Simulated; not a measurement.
CdS: field-gradient calculation

System: CdS (4 atoms in the cell).
Method: DFT, PBEsol, PAW with the program's default frozen-core files, scalar-relativistic, no spin polarisation.

The structure derives from an entry of the Crystallography Open Database. It belongs to a series of runs on one base structure; here: equal xy, yz and zx shear strains of -1 %, PAW files. Figures and captions count atoms from 1; the log counts them from 0 in places.

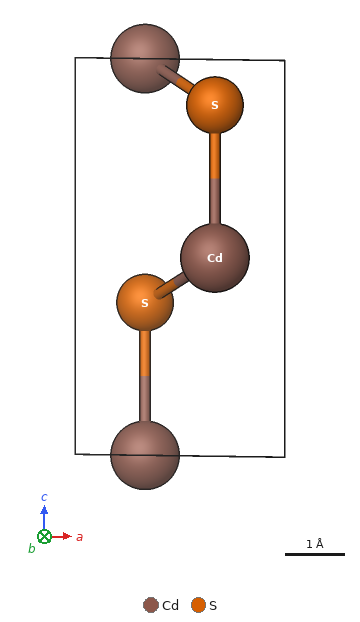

Figure 1. The structure as given in the input (ball-and-stick view of the cell of the calculation, along the b axis). Near neighbours in the crystal (not all of them lie inside the picture): Cd has 4 S at 2.49 to 2.60 Å; S has 4 Cd at 2.49 to 2.60 Å.

**Results in brief**

```csv
quantity,value
outcome,converged
space group (tolerance 0.01 Å),P1 (1)
electrons treated,52
free energy,−18140.4310 eV
Fermi energy,7.253 eV
gap on the k-point mesh,1.06 eV
pressure,−0.55 GPa
field gradient V_zz (10²¹ V/m²),"Cd 3.17, Cd 3.17, S −0.76, S −0.72"
largest force (length of the vector),0.275 eV/Å
hardware,"1 thread of Intel Xeon (Sapphire Rapids), 32 GiB of memory available, shared host"
wall time,17 s
peak memory,0.56 GiB
```

The program warns: the field gradients leave out spin–orbit coupling.

**The input**
```yaml
crystal:
  lattice:
    - [4.1347992034, -0.020673996, -0.020673996]
    - [-2.0853038074, 3.5911781477, -0.0075672077]
    - [-0.033745, -0.033745, 6.749]
  atoms:
    - { symbol: Cd, position: [0.3333333333, 0.6666666667, 0.0] }
    - { symbol: Cd, position: [0.6666666667, 0.3333333333, 0.5] }
    - { symbol: S, position: [0.3333333333, 0.6666666667, 0.385] }
    - { symbol: S, position: [0.6666666667, 0.3333333333, 0.885] }
kpoints:
  mp_grid: { grid: [7, 7, 4] }
scf:
  occupations: { method: fermi_dirac, width: 0.01 }
hamiltonian:
  xc: pbesol
  pseudopotentials: { kind: paw }
output:
  forces: true
  stress: true
  eigenvalues: true
  efg: { contact_densities: true }
```

Launch command:
```bash
dft run input.yaml --threads 1 --pin off --max-ram 6144MiB --backend cpu --events-out ev --progress --plain --runs-dir out
```

**Output**
```
Cd: output.efg is read without spin–orbit coupling, which moves field gradients at and beside such atoms by some per cent and up to a factor of two; PAW files take it under magnetization.noncollinear and magnetization.spin_orbit
Engine: dft, x86_64-unknown-linux-gnu
Pseudopotentials: kind: paw
Pseudopotential: Cd, paw, valence charge 20, recommended cutoff 420 eV (normal), Cd.paw
Pseudopotential: S, paw, valence charge 6, recommended cutoff 420 eV (normal), S.paw
Functional definition: PBEsol
  exchange = pbesol_x
  correlation = pbesol_c
Crystal: 4 atoms, lattice volume = 99.919 Å³
Basis set: ecut = 420 eV, 1953 PW (Γ), exchange–correlation on 60×60×96 points (8 copies of the dense FFT grid, shifted against one another)
Bands: 32, of which v1, the nominal top of the filled ones, is band 26 counted from 1 (25 counted from 0)
Symmetry: 1 space group operations
Space group: P1 (ITA 1), of the structure as read, at distance tolerance 4.6e-5 Å
k-points: 99 of 196 (time reversal used)
Non-local potential: Cd, projectors of the file, l = 0: 3, l = 1: 2, l = 2: 2, l = 3: 1
Non-local potential: S, projectors of the file, l = 0: 2, l = 1: 2, l = 2: 2
PAW form: soft (Blöchl's): semilocal exchange-correlation on the pseudo side does not see the compensation charge
PAW frozen core: Cd, regenerated for the run's functional, and the local potential with it (the file was generated under x = pbe(κ = 0.804, μ = 0.2195149727645171), c = pbe(β = 0.06672455060314922))
PAW frozen core: S, regenerated for the run's functional, and the local potential with it (the file was generated under x = pbe(κ = 0.804, μ = 0.2195149727645171), c = pbe(β = 0.06672455060314922))
PAW one-centre angular grid: Cd, 590 points (default); XC on 64 Gauss nodes
PAW one-centre angular grid: S, 110 points (default); XC on 64 Gauss nodes
Initial density: superposition of atomic densities (neutral atoms: chi_scale 0, normalization atom), corrected by the library's trained network
Initial wavefunctions: pseudopotential atomic-orbital guess
Functional: x = pbesol(κ = 0.804, μ = 0.12345679012345678), c = pbesol(β = 0.046)
SCF iter   1: F=—  HF=-18140.441435 eV  |F-HF|=—  |Δ(HF+E_count)|=         —  Δρ=5.21e-3  dr2=3.65e-2  ethr=1.77e-3  ⟨swp⟩=6.3  Hψ=13117  notcnv=0
preconditioner: auto → Resta (q_TF=auto, 2.447 Å⁻¹)  ε∞=4.8  [insulator: Δε(μ)=0.997 eV  Ē_g=11.503 eV  σ=0.010 eV  W_gap=1.00  n_scr=22 (ndim 8)  ℏωp=22.3 eV  f_vac=0.129  D(μ)=0.00/eV (n_scr^D=0)  ε∞_Penn≈4.8]
SCF iter   2: F=—  HF=-18140.432502 eV  |F-HF|=—  |Δ(HF+E_count)|=   8.93e-3  Δρ=1.98e-3  dr2=6.23e-3  ethr=7.02e-5  ⟨swp⟩=3.0  Hψ=6154  notcnv=0  defer=169
SCF iter   3: F=—  HF=-18140.430920 eV  |F-HF|=—  |Δ(HF+E_count)|=   1.58e-3  Δρ=4.70e-4  dr2=2.61e-4  ethr=1.20e-5  ⟨swp⟩=2.0  Hψ=5087  notcnv=0  defer=70
automatic band count: iteration 3 solves 31 bands in place of 32: the levels show a gap, and the empty bands left out lie too high to hold charge; the band table lists the bands solved (type scf.n_extra_bands for more)
SCF iter   4: F=—  HF=-18140.430986 eV  |F-HF|=—  |Δ(HF+E_count)|=   6.65e-5  Δρ=2.03e-4  dr2=5.80e-5  ethr=5.01e-7  ⟨swp⟩=2.7  Hψ=4908  notcnv=0  defer=70
SCF iter   5: F=—  HF=-18140.431003 eV  |F-HF|=—  |Δ(HF+E_count)|=   1.72e-5  Δρ=5.10e-5  dr2=3.62e-6  ethr=1.12e-7  ⟨swp⟩=2.7  Hψ=5206  notcnv=0  defer=70
SCF iter   6: F=—  HF=-18140.431011 eV  |F-HF|=—  |Δ(HF+E_count)|=   7.66e-6  Δρ=1.38e-5  dr2=2.77e-7  ethr=6.97e-9  ⟨swp⟩=2.0  Hψ=4781  notcnv=0  defer=70
SCF iter   7: F=-18140.431012 eV  HF=-18140.431012 eV  |F-HF|=3.89e-8  |Δ(HF+E_count)|=   6.98e-7  Δρ=3.19e-6  dr2=1.45e-8  ethr=1.92e-10  ⟨swp⟩=7.8  Hψ=13241  notcnv=0
SCF 1 converged in 7 iterations: F = -18140.431012 eV  dr2 = 1.45e-8
  greatest PAW one-centre occupation: 1.000 electrons in one spin orbital (limit 2), on the Cd atom at site 0 (counted from 0), in its partial waves of l = 0
SCF converged after 7 iterations
Free energy (F): -18140.431012 eV
Harris-Foulkes:  -18140.431012 eV  (|F-HF|=3.89e-8)
Internal energy: -18140.431012 eV  (E = F + TS)
E sigma→0 (E₀):  -18140.431012 eV
Fermi energy:    7.253353 eV
--- Per-component energies (eV) ---
  E_band       = -1022.117784
  E_kinetic    = 1222.244759
  E_local      = -8058.195464  (includes V_loc(G=0)·N_el)
  E_nonlocal   = 130.893160
  E_hartree    = 3694.190196
  E_xc         = -542.288220
  E_vxc        = -615.665056  (∫ρ·V_xc dr)
  E_paw        = -9196.529127  (= ΣΔE_a)
  E_vpaw       = -1089.776457  (= ΣTr[D̂ρ^β])
  E_aug_tail   = 0.000029  (compensation charges beyond the density's cutoff)
  E_ewald      = -5391.554163
  E_core_change = 0.807818  (= ΣΔE_core)
  E_smearing   = -0.000000  (= −TS)
  E_closure    = -0.000000  (closes the sum)
  Σ components = -18140.431012   (vs F -18140.431012, Δ=0.00e0)
--- Forces (eV/Å), atoms counted from 1 ---
  atom   1  Cd     0.10015572     0.04063595     0.24774104
  atom   2  Cd    -0.02066959     0.03874374     0.24623436
  atom   3  S      0.03237962    -0.03873481    -0.24574873
  atom   4  S     -0.11186491    -0.04064415    -0.24820348
  max |Σ_I F_I| component: 2.32e-5 eV/Å
--- Stress (GPa, compression-positive) ---
        0.138423       0.421901       0.241350
        0.421901       0.132868       0.241216
        0.241350       0.241216      -1.910583
  P = ⅓ Tr σ = -0.5464 GPa (-5.464 kbar)
--- PAW observables at the nuclei: V_zz in 10²¹ V/m², potentials from the cell's mean, atoms counted from 1 ---
  atom   1  Cd V_zz =    +3.168258   η = 0.4293   by run symmetry: allowed
            electrostatic potential = -7703.848946 V   contact ρ = 1034374.546806 e/Å³
  atom   2  Cd V_zz =    +3.173970   η = 0.2076   by run symmetry: allowed
            electrostatic potential = -7703.849136 V   contact ρ = 1034374.521225 e/Å³
  atom   3  S  V_zz =    -0.761126   η = 0.3526   by run symmetry: allowed
            electrostatic potential = -1633.280096 V   contact ρ = 19699.610678 e/Å³
  atom   4  S  V_zz =    -0.715444   η = 0.2643   by run symmetry: allowed
            electrostatic potential = -1633.280045 V   contact ρ = 19699.610106 e/Å³
--- Band table (eV; the first three rows and the last of 99) ---
  k-point 0: bands = ["-94.4764", "-94.4759", "-55.5811", "-55.5806", "-55.5780", "-55.5775", "-55.5774", "-55.5764", "-5.6406", "-5.2160", "-1.0017", "-0.9964", "-0.9332", "-0.9287", "-0.9216", "-0.5505", "-0.5487", "-0.4571", "-0.4569", "-0.1081", "2.4148", "5.9773", "6.0058", "6.6529", "6.6844", "6.7212", "7.7853", "9.3001", "13.0275", "13.1155", "13.3320"]
  k-point 1: bands = ["-94.4764", "-94.4759", "-55.5811", "-55.5806", "-55.5779", "-55.5775", "-55.5774", "-55.5764", "-5.5772", "-5.2760", "-0.9945", "-0.9896", "-0.9436", "-0.9406", "-0.8809", "-0.5342", "-0.5328", "-0.4682", "-0.4678", "-0.3629", "3.0084", "5.6599", "6.0754", "6.1041", "6.5753", "6.6050", "8.6807", "9.3850", "12.8183", "13.0894", "13.1821"]
  k-point 2: bands = ["-94.4764", "-94.4759", "-55.5810", "-55.5807", "-55.5779", "-55.5775", "-55.5774", "-55.5764", "-5.4255", "-5.4245", "-0.9772", "-0.9738", "-0.9653", "-0.9634", "-0.7075", "-0.7070", "-0.5005", "-0.5002", "-0.4958", "-0.4952", "4.2634", "4.2639", "6.3091", "6.3235", "6.3452", "6.3593", "9.4043", "9.4058", "12.6812", "12.6833", "13.3286"]
  k-point 98: bands = ["-94.4763", "-94.4759", "-55.5812", "-55.5807", "-55.5781", "-55.5778", "-55.5776", "-55.5765", "-5.2389", "-5.0988", "-0.8601", "-0.8338", "-0.7516", "-0.7436", "-0.6164", "-0.5986", "-0.5071", "-0.4849", "-0.3586", "-0.0131", "2.7941", "3.3466", "4.4868", "4.7440", "5.4526", "5.8789", "10.3576", "11.1840", "11.9406", "12.4965", "13.4067"]
```

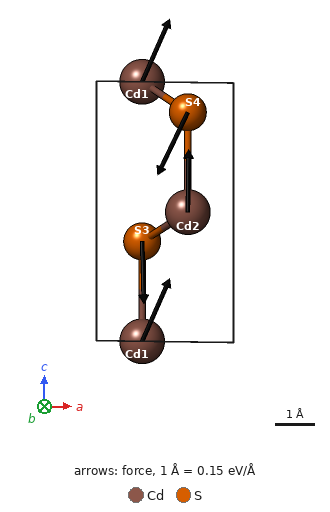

Figure 2. Forces on the atoms as black arrows (ball-and-stick view of the cell of the calculation, along the b axis; atoms are numbered from 1 in the order of the input). The largest act on S4 (0.28 eV/Å); Cd1 (0.27 eV/Å); S3 (0.25 eV/Å); Cd2 (0.25 eV/Å). The geometry is not a stationary point of this energy.
